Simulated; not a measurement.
# From r2SCAN to G0W0: Ta3N5 (Cmcm), part 2 of 3

Wanted: the gap of Ta3N5 (Cmcm) with a many-body correction, and the time that it takes.

r2SCAN, then G0W0 on it, plane waves, PAW. Known limits of the many-body steps: finite bands, screening cutoff and k mesh; no spin-orbit coupling in G0W0.

So far. Step 2 (Bands along the symmetry lines): Over mesh and path the gap is 1.545 eV, from k = (0.143, 0.143, 0.000) to k = (-0.500, 0.500, 0.000). The least direct gap found is 1.805 eV, at k = (-0.250, 0.250, 0.000). On the 6×6×2 mesh alone the same run gives 1.592 eV, so that mesh misses an edge of r2SCAN: 1.592 − 1.545 = +0.047 eV.

**3. G0W0 on the 4×4×2 mesh**

G0W0 replaces the xc potential by a self-energy built once from the orbitals of the start. Levels are corrected in the window of bands that the input names, at points of the mesh.

This step: G0W0 on r2SCAN, plane waves, PAW.

input.yaml reads:

```yaml
crystal:
  lattice:
    - [1.9431, -5.1059, 0.0]
    - [1.9431, 5.1059, 0.0]
    - [0.0, 0.0, 10.2624]
  atoms:
    - { symbol: Ta, position: [0.8029, 0.1971, 0.25] }
    - { symbol: Ta, position: [0.1971, 0.8029, 0.75] }
    - { symbol: Ta, position: [0.86545, 0.13455, 0.55906] }
    - { symbol: Ta, position: [0.13455, 0.86545, 0.05906] }
    - { symbol: Ta, position: [0.13455, 0.86545, 0.44094] }
    - { symbol: Ta, position: [0.86545, 0.13455, 0.94094] }
    - { symbol: "N", position: [0.23678, 0.76322, 0.25] }
    - { symbol: "N", position: [0.76322, 0.23678, 0.75] }
    - { symbol: "N", position: [0.95299, 0.04701, 0.11949] }
    - { symbol: "N", position: [0.04701, 0.95299, 0.61949] }
    - { symbol: "N", position: [0.04701, 0.95299, 0.88051] }
    - { symbol: "N", position: [0.95299, 0.04701, 0.38051] }
    - { symbol: "N", position: [0.69138, 0.30862, 0.07378] }
    - { symbol: "N", position: [0.30862, 0.69138, 0.57378] }
    - { symbol: "N", position: [0.30862, 0.69138, 0.92622] }
    - { symbol: "N", position: [0.69138, 0.30862, 0.42622] }
kpoints:
  mp_grid: { grid: [4, 4, 2] }
hamiltonian:
  xc: r2scan
scf:
  occupations: { method: fixed }
gw:
  n_empty_bands: 1024
  ecut_chi: 170.0
  qp_bands: [v4, c4]
  qp_kpoints: band_edges
  screening: { model: contour_deformation }
```

Started as:

```bash
$ dft run input.yaml --threads 3 --pin off --max-ram 92160MiB --backend cuda --events-out ev --progress --plain --runs-dir out --devices 1 --max-vram 13GiB
```

Numbers of over 12 decimals in the logs are rounded to 6 here.

The log of the run:

```text
GPUs: using 1 of 1 available (devices: 1).
[...]
GPU FFT provider: cuFFT
GPU libraries: cuBLAS 13.8.2, cuFFT 12.4.0, cuSOLVER 12.3.4
Crystal: 16 atoms, lattice volume = 203.632 Å³
Basis set: ecut = 500 eV, 5109 PW (Γ), exchange–correlation on 160×160×300 points (64 copies of the dense FFT grid, shifted against one another)
Bands: 80, of which v1, the nominal top of the filled ones, is band 64 counted from 1 (63 counted from 0)
Symmetry: 8 space group operations
[...]
k-points: 14 of 32
[...]
GPU buffer pool allocated for 120000 grid points (all kernels)
[...]
SCF iter   1: F=—  HF=-63534.127564 eV  |F-HF|=—  |Δ(HF+E_count)|=         —  Δρ=1.31e-2  dr2=3.84e-1  dr2_τ=1.48e0  ethr=1.77e-3  ⟨swp⟩=5.0  Hψ=3961  notcnv=0  defer=183
[...]
SCF iter   8: F=-63534.352776 eV  HF=-63534.352776 eV  |F-HF|=1.33e-8  |Δ(HF+E_count)|=   3.01e-7  Δρ=5.54e-6  dr2=9.49e-8  dr2_τ=1.44e-8  ethr=7.81e-11  ⟨swp⟩=12.4  Hψ=4482  notcnv=0
SCF 1 converged in 8 iterations: F = -63534.352776 eV  dr2 = 9.49e-8
[...]
NSCF: frozen V_eff on 14 k-points
the band table was solved once the SCF had ended and its energy, with any forces and stress, was formed, with the checks that follow a solve (4500 applications of the Hamiltonian). They found nothing against the state; the energy, forces and stress were not computed again (output.eigenvalues in the input reference)
[...]
G₀W₀ screening: q 1/14
[... further progress lines ...]
[...]
SCF converged after 8 iterations
Free energy (F): -63534.352776 eV
[...]
Internal energy: -63534.352776 eV  (E = F + TS)
E sigma→0 (E₀):  -63534.352776 eV
Fermi energy:    11.714369 eV
[...]
--- Band table (eV; the first three rows and the last of 14) ---
  k-point 0: bands = [... 60 lower, 10.8812, 11.1816, 11.4232, 11.7144, 13.5369, 13.8303, 14.2188, 14.5584, ... 12 higher]
  k-point 1: bands = [... 60 lower, 10.9728, 10.9728, 11.1652, 11.1652, 13.7059, 13.7059, 14.5992, 14.5992, ... 12 higher]
  k-point 2: bands = [... 60 lower, 10.7957, 10.9633, 11.1036, 11.6243, 14.0437, 14.6461, 14.7940, 14.9784, ... 12 higher]
  k-point 13: bands = [... 60 lower, 10.5070, 10.5070, 11.1057, 11.1057, 13.6557, 13.6557, 14.7747, 14.7747, ... 12 higher]
--- G₀W₀: contour deformation, 7 samples at zero and on the imaginary axis and 1 off it, 32 q-points, 1024 empty bands' worth ---
  eigenvalues of the whole cell's RPA ε∞ on this k-mesh (on a slab, of 1 + 4πα/V) = 8.9501, 9.0321, 10.4084; static W/v taken at q = 0 is 0.104146
  gw.qp_kpoints: band_edges: 13 of 14 stored k-points solved, in 1 pass; an edge of the gap read off the rows below is read off those points alone
    valence top: of the k-points left out ik 7 came nearest to being solved in a further pass, in band 64 (counted from 1, as in the quasiparticle table): it holds the edge there only if its correction is more favourable than any solved in that band by at least 0.860 eV; those differ by 0.066 eV
    conduction bottom: of the k-points left out ik 7 came nearest to being solved in a further pass, in band 65 (counted from 1, as in the quasiparticle table): it holds the edge there only if its correction is more favourable than any solved in that band by at least 1.067 eV; those differ by 0.073 eV
    ik  band        ε_KS         Σx   Σc(E_QP)       V_xc       Z   E_QP_lin       E_QP  E_QP is
     0    61     10.8812   -21.2752     2.7304   -18.3941  0.7543    10.7302    10.7305  root
     0    62     11.1816   -21.6952     2.7602   -18.8222  0.7545    11.0685    11.0688  root
     0    63     11.4232   -22.5613     2.7982   -19.6687  0.7614    11.3286    11.3288  root
     0    64     11.7144   -21.5026     2.3656   -19.0567  0.7606    11.6339    11.6341  root
     0    65     13.5369   -13.2872    -4.7939   -18.3830  0.7843    13.8401    13.8388  root
     0    66     13.8303   -13.7054    -4.6882   -18.7172  0.7810    14.1554    14.1539  root
     0    67     14.2188   -13.5237    -4.7467   -18.6035  0.7808    14.5536    14.5520  root
     0    68     14.5584   -13.2366    -5.2637   -18.8393  0.7727    14.8993    14.8973  root
     1    61     10.9728   -21.6480     2.7936   -18.7298  0.7539    10.8479    10.8482  root
     1    62     10.9728   -21.6480     2.7936   -18.7298  0.7539    10.8479    10.8482  root
     1    63     11.1652   -21.9389     2.7630   -19.0471  0.7597    11.0361    11.0364  root
     1    64     11.1652   -21.9389     2.7630   -19.0471  0.7597    11.0361    11.0364  root
     1    65     13.7059   -13.6393    -4.6843   -18.6401  0.7820    14.0237    14.0224  root
     1    66     13.7059   -13.6393    -4.6843   -18.6401  0.7820    14.0237    14.0224  root
     1    67     14.5992   -13.4374    -4.8246   -18.6080  0.7779    14.9470    14.9452  root
     1    68     14.5992   -13.4374    -4.8246   -18.6080  0.7779    14.9470    14.9452  root
     2    61     10.7957   -21.3259     2.7795   -18.4003  0.7533    10.6494    10.6497  root
     2    62     10.9633   -20.7896     2.4225   -18.2348  0.7557    10.8308    10.8311  root
     2    63     11.1036   -21.3813     2.6771   -18.5783  0.7556    10.9775    10.9777  root
     2    64     11.6243   -21.5710     2.5233   -18.9422  0.7589    11.5187    11.5189  root
     2    65     14.0437   -13.4609    -4.6760   -18.4608  0.7835    14.3690    14.3675  root
     2    66     14.6461   -13.6279    -4.8102   -18.7945  0.7732    15.0045    15.0024  root
     2    67     14.7940   -12.8460    -4.8586   -18.0188  0.7800    15.1098    15.1083  root
     2    68     14.9784   -13.9282    -4.9753   -19.2908  0.7699    15.3682    15.3656  root
     3    61     10.7775   -21.1633     2.6084   -18.4021  0.7559    10.6243    10.6246  root
     3    62     10.7775   -21.1633     2.6084   -18.4021  0.7559    10.6243    10.6246  root
     3    63     11.3019   -21.3922     2.6428   -18.6336  0.7561    11.1860    11.1862  root
     3    64     11.3019   -21.3922     2.6428   -18.6336  0.7561    11.1860    11.1862  root
     3    65     14.4951   -13.5779    -4.7146   -18.6404  0.7781    14.8447    14.8429  root
     3    66     14.4951   -13.5779    -4.7146   -18.6404  0.7781    14.8447    14.8429  root
     3    67     14.7827   -13.6533    -5.0021   -19.0181  0.7710    15.1477    15.1454  root
     3    68     14.7827   -13.6533    -5.0021   -19.0181  0.7710    15.1477    15.1454  root
     4    61     10.6308   -20.5158     2.7663   -17.5622  0.7518    10.4430    10.4436  root
     4    62     10.6751   -20.1383     2.6141   -17.3568  0.7493    10.5072    10.5077  root
     4    63     11.1524   -21.1787     2.5011   -18.5434  0.7567    11.0180    11.0182  root
     4    64     11.3295   -21.2999     2.6024   -18.5820  0.7569    11.2137    11.2140  root
     4    65     13.8455   -13.2712    -4.5721   -18.1518  0.7858    14.1552    14.1539  root
     4    66     13.8911   -12.5911    -4.5910   -17.4658  0.7891    14.1759    14.1748  root
     4    67     14.7334   -13.8232    -5.0524   -19.2688  0.7782    15.1290    15.1265  root
     4    68     15.0490   -13.4194    -5.1197   -18.9065  0.7759    15.4186    15.4163  root
[...]
12    65     13.3077   -13.0127    -4.7561   -18.0440  0.7874    13.5839    13.5829  root
    12    66     13.9455   -13.4969    -4.7636   -18.5806  0.7783    14.2670    14.2655  root
    12    67     14.4348   -12.9961    -4.4583   -17.7750  0.7814    14.7568    14.7555  root
    12    68     15.0538   -13.9279    -5.2986   -19.5954  0.7625    15.4252    15.4227  root
    13    61     10.5070   -21.4218     2.9418   -18.2957  0.7513    10.3220    10.3225  root
    13    62     10.5070   -21.4218     2.9418   -18.2957  0.7513    10.3220    10.3225  root
    13    63     11.1057   -21.6018     2.7331   -18.7528  0.7552    10.9896    10.9899  root
    13    64     11.1057   -21.6018     2.7331   -18.7528  0.7552    10.9896    10.9899  root
    13    65     13.6557   -13.4783    -4.6617   -18.4430  0.7819    13.9599    13.9587  root
    13    66     13.6557   -13.4783    -4.6617   -18.4430  0.7819    13.9599    13.9587  root
    13    67     14.7747   -13.2426    -4.6415   -18.2378  0.7774    15.1302    15.1284  root
    13    68     14.7747   -13.2426    -4.6415   -18.2378  0.7774    15.1302    15.1284  root
```

Wall time 4.3 min (1 × NVIDIA H100 80GB HBM3 (shared by 6 runs) with 3 threads of AMD EPYC 7R13 (Zen 3), shared host); peak memory 5.1 GiB.

This step gave:

| Property | Result |
| --- | --- |
| bands summed | 1088 |
| RPA ε∞ on this mesh (eigenvalues) | 8.950, 9.032, 10.41 |
| plane waves in the screening matrix | 1023 |
| q-points in the mesh | 32 |
| G0W0 gap over the corrected points | 1.949 eV |
| k of the valence top | 0, 0, 0 |
| k of the conduction bottom | -0.5, -0.5, 0 |
| starting gap on the mesh | 1.593 eV |
| Z at the valence top | 0.7606 |
| Z at the conduction bottom | 0.7874 |
| least direct G0W0 gap over the corrected points | 2.174 eV |

Over 13 of 14 irreducible mesh points the G0W0 gap is 1.949 eV, from k = Γ to k = (-0.500, -0.500, 0.000). The r2SCAN gap of this run on the mesh is 1.593 eV. The two states that bound the G0W0 gap lie that far apart at the start, so the correction of the gap is 1.949 − 1.593 = +0.356 eV. The start of this run differs from the step before in mesh (6×6×2 and 4×4×2).

Labels follow the order of the start: v1 is the top filled band, c1 the lowest empty one; levels that stay degenerate share a row, the window can cut a multiplet, doubted levels are not marked in this list, bands outside the window were not corrected, and the list may be a part of the corrected levels. The levels before and after the correction (eV, zero at the valence-band top of each column):

|  | conduction bottom | valence top |
| --- | --- | --- |
| Kohn-Sham | 1.59 | 0.00 |
| G0W0 | 1.95 | 0.00 |

|  | level | occupation | energy (eV) |
| --- | --- | --- | --- |
| Kohn-Sham | Γ v3 | 2 | -0.533 |
| Kohn-Sham | Γ v2 | 2 | -0.291 |
| Kohn-Sham | Γ v1 | 2 | 0.000 |
| Kohn-Sham | Γ c1 | 0 | 1.823 |
| Kohn-Sham | Γ c2 | 0 | 2.116 |
| Kohn-Sham | Γ c3 | 0 | 2.504 |
| Kohn-Sham | (-0.5 -0.5 0) v3 | 2 | -0.939 |
| Kohn-Sham | (-0.5 -0.5 0) v2 | 2 | -0.799 |
| Kohn-Sham | (-0.5 -0.5 0) v1 | 2 | -0.305 |
| Kohn-Sham | (-0.5 -0.5 0) c1 | 0 | 1.593 |
| Kohn-Sham | (-0.5 -0.5 0) c2 | 0 | 2.231 |
| Kohn-Sham | (-0.5 -0.5 0) c3 | 0 | 2.720 |
| G0W0 | Γ v3 | 2 | -0.565 |
| G0W0 | Γ v2 | 2 | -0.305 |
| G0W0 | Γ v1 | 2 | 0.000 |
| G0W0 | Γ c1 | 0 | 2.205 |
| G0W0 | Γ c2 | 0 | 2.520 |
| G0W0 | Γ c3 | 0 | 2.918 |
| G0W0 | (-0.5 -0.5 0) v3 | 2 | -0.947 |
| G0W0 | (-0.5 -0.5 0) v2 | 2 | -0.863 |
| G0W0 | (-0.5 -0.5 0) v1 | 2 | -0.329 |
| G0W0 | (-0.5 -0.5 0) c1 | 0 | 1.949 |
| G0W0 | (-0.5 -0.5 0) c2 | 0 | 2.631 |
| G0W0 | (-0.5 -0.5 0) c3 | 0 | 3.121 |

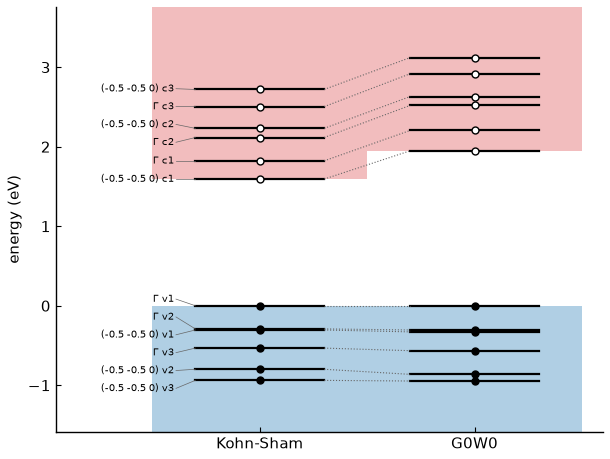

Levels before and after the correction. Shaded: valence and conduction bands. Filled marks are occupied levels, open marks empty ones.

The parts of the quasiparticle energy for the two states that bound the G0W0 gap, in eV on the run's own scale (QP = start + Σx + Σc − Vxc, with Σc at the quasiparticle energy):

| edge | k | band | start | Σx | Σc | Vxc | Z | QP |
| --- | --- | --- | --- | --- | --- | --- | --- | --- |
| valence top | Γ | 64 | 11.714 | −21.503 | 2.366 | −19.057 | 0.761 | 11.634 |
| conduction bottom | (-0.500, -0.500, 0.000) | 65 | 13.308 | −13.013 | −4.756 | −18.044 | 0.787 | 13.583 |

[end of part 2 of 3]

[Paths, hosts, dates, memory and timing lines, banners, echoed tables and standing remarks are left out of the program output.]

[Logs are printed without paths, hosts, clocks, repeated set-up lines and the standing remarks that a program may print on its own settings, such as how far it seeks lower states.]

[Runs of the session that timed out or met a known fault of the program may be left out.]

[Cells called generated may have been cut or substituted from an entry of the Crystallography Open Database or the Materials Project.]

[Hosts, paths, dates, database ids (printed as entryN), source tags and the programs' standing remarks are cut or masked in the printed files.]

[Where an RPA ε∞ is given, it is that of the G0W0 mesh and is not shown converged in it. Names of k-points follow the symmetry that the program found, which can be lower than the space group named. Band edges on a path are those of the sampled points; other points can move an edge, and change direct to indirect where valleys lie close.]

[Hybrid gaps are those of their k-mesh and are not shown converged in it.]
